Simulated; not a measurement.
## Y: 5 runs along one coordinate

System: Y (2 atoms in the cell).
Method: DFT PBE, scalar-relativistic, plane waves, PAW, no spin polarisation.

The 5 runs differ only in the geometry, by a shift of atoms along one path in a fixed cell. The shift s is measured from run 3: Y1 moves along the Cartesian direction (0.71, 0.71, 0.00). The structure derives from an entry of the Crystallography Open Database.

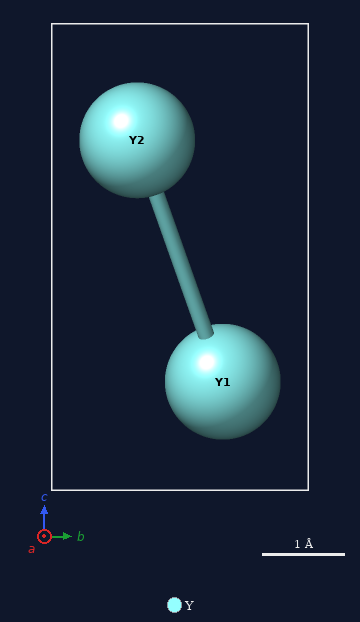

Figure 1. The structure of run 3 (ball-and-stick view of the cell of the calculation, along the a axis; atoms are numbered from 1 in the order of the input). An atom can appear more than once, as a periodic image.

**Input of run 3**
```yaml
crystal:
  lattice:
    - [3.6514992371, 0.0, 0.0]
    - [-1.8257496185, 3.1622911012, 0.0]
    - [0.0, 0.0, 5.7474]
  atoms:
    - { symbol: "Y", position: [0.3333333333, 0.6666666667, 0.2326008282] }
    - { symbol: "Y", position: [0.6666666667, 0.3333333333, 0.75] }
basis:
  ecutwfc: 420
kpoints:
  mp_grid: { grid: [18, 18, 8] }
hamiltonian:
  xc: pbe
scf:
  occupations: { method: gaussian, width: 0.15 }
output:
  forces: true
  stress: true
  eigenvalues: true
```

Command:
```bash
dft run input.yaml --threads 1 --pin off --max-ram 2560MiB --backend cpu --events-out ev --progress --plain --runs-dir out
```

Run 4 differs from it as follows:
```diff
-    - { symbol: "Y", position: [0.3333333333, 0.6666666667, 0.2326008282] }
+    - { symbol: "Y", position: [0.3638784601, 0.6890272514, 0.2326008282] }
```

**Results, with one run withheld**

```csv
run,shift s of Y1 (Å),"free energy per atom, from the lowest run given (meV)",pressure (GPa),force along the path (eV/Å)
1,−0.2000,12.38,−0.28,0.247
2,−0.1000,3.09,−0.28,0.124
3,0.0000,0.00,−0.28,0.000
4,0.1000,?,?,?
5,0.2000,11.47,−0.27,−0.222
```

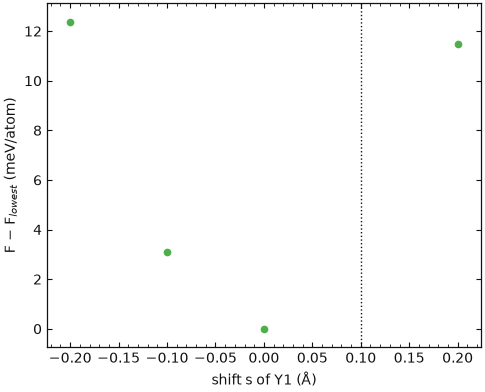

Figure 2. Free energy per atom of the runs given; the dotted line marks run 4.

Fit the runs given and predict run 4.

A quadratic polynomial in the coordinate, fitted to the 4 runs given, misses them by at most 0.07 meV per atom. With x = s + 0.0250, it reads F = 0.1899 − 17.149 x + 299.2 x² (meV per atom). At run 4 it gives 2.72 meV per atom, and the run itself gives 2.96. The slope of the fit gives a force −dF/ds of −0.115 eV/Å along the path (summed over the atoms that move), and the printed forces give −0.117 eV/Å. The fit has its minimum at s = 0.0037 Å.

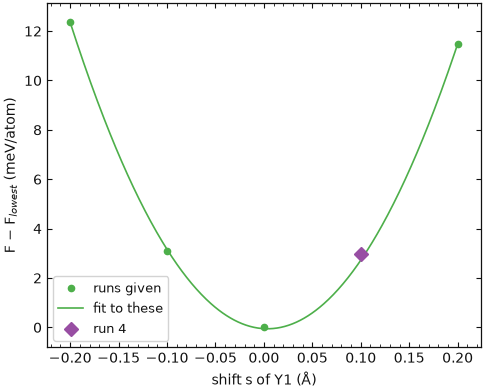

Figure 3. The fit and the withheld run.

**Output, shortened to warnings, some set-up lines, iterations and results (run 4)**
```
Basis set: ecut = 420 eV, 1291 PW (Γ), exchange–correlation on 50×50×80 points (8 copies of the dense FFT grid, shifted against one another)
Symmetry: 2 space group operations
k-points: 1300 of 2592
Initial density: superposition of atomic densities (neutral atoms: chi_scale 0, normalization atom), corrected by the library's trained network
[...]
SCF iter   1: F=—  HF=-7697.333484 eV  |F-HF|=—  |Δ(HF+E_count)|=         —  Δρ=1.79e-3  dr2=1.58e-3  ethr=1.77e-3  ⟨swp⟩=4.3  Hψ=84170  notcnv=0
SCF iter   2: F=—  HF=-7697.333972 eV  |F-HF|=—  |Δ(HF+E_count)|=   4.88e-4  Δρ=1.14e-3  dr2=6.86e-4  ethr=7.20e-6  ⟨swp⟩=2.0  Hψ=42315  notcnv=0
SCF iter   3: F=—  HF=-7697.334369 eV  |F-HF|=—  |Δ(HF+E_count)|=   3.98e-4  Δρ=2.51e-4  dr2=5.39e-5  ethr=3.12e-6  ⟨swp⟩=2.2  Hψ=23452  notcnv=0
SCF iter   4: F=—  HF=-7697.334355 eV  |F-HF|=—  |Δ(HF+E_count)|=   1.46e-5  Δρ=1.35e-4  dr2=1.08e-5  ethr=2.45e-7  ⟨swp⟩=2.5  Hψ=30728  notcnv=0
SCF iter   5: F=—  HF=-7697.334354 eV  |F-HF|=—  |Δ(HF+E_count)|=   9.28e-7  Δρ=1.42e-5  dr2=1.15e-7  ethr=4.89e-8  ⟨swp⟩=2.8  Hψ=35062  notcnv=0
SCF iter   6: F=-7697.334354 eV  HF=-7697.334354 eV  |F-HF|=1.15e-8  |Δ(HF+E_count)|=   7.20e-8  Δρ=5.36e-6  dr2=1.81e-8  ethr=4.55e-10  ⟨swp⟩=5.0  Hψ=76903  notcnv=0
SCF 1 converged in 6 iterations: F = -7697.334354 eV  dr2 = 1.81e-8
SCF converged after 6 iterations
Free energy (F): -7697.334354 eV
Harris-Foulkes:  -7697.334354 eV  (|F-HF|=1.15e-8)
Internal energy: -7697.288396 eV  (E = F + TS)
E sigma→0 (E₀):  -7697.311375 eV
Entropy (-TS):   -0.045958 eV (-22.979 meV/atom)
Fermi energy:    9.211820 eV
--- Per-component energies (eV) ---
  E_band       = -246.537089
  E_kinetic    = 608.589223
  E_local      = -1239.242130  (includes V_loc(G=0)·N_el)
  E_nonlocal   = 100.224830
  E_hartree    = 393.580243
  E_xc         = -345.614843
  E_vxc        = -396.723788  (∫ρ·V_xc dr)
  E_paw        = -5650.707207  (= ΣΔE_a)
  E_vpaw       = -106.541408  (= ΣTr[D̂ρ^β])
  E_aug_tail   = 0.000006  (compensation charges beyond the density's cutoff)
  E_ewald      = -1564.118518
  E_smearing   = -0.045958  (= −TS)
  E_closure    = 0.000000  (closes the sum)
  Σ components = -7697.334354   (vs F -7697.334354, Δ=0.00e0)
--- Forces (eV/Å), atoms counted from 1 ---
  atom   1  Y     -0.07976835    -0.08519360     0.33531966
  atom   2  Y      0.07976835     0.08519360    -0.33531966
  max |Σ_I F_I| component: 0.00e0 eV/Å
--- Stress (GPa, compression-positive) ---
       -0.406952      -0.242824      -0.085202
       -0.242824       0.067666      -0.090071
       -0.085202      -0.090071      -0.495960
  P = ⅓ Tr σ = -0.2784 GPa (-2.784 kbar)
```

Time and hardware: 5 timed runs behind this (PBE single point; inputs of 2 atoms) took 12 to 57 s of wall time each (median 56 s), on one thread of Arm Neoverse V1. The hosts were shared with other jobs. The program was a development build.
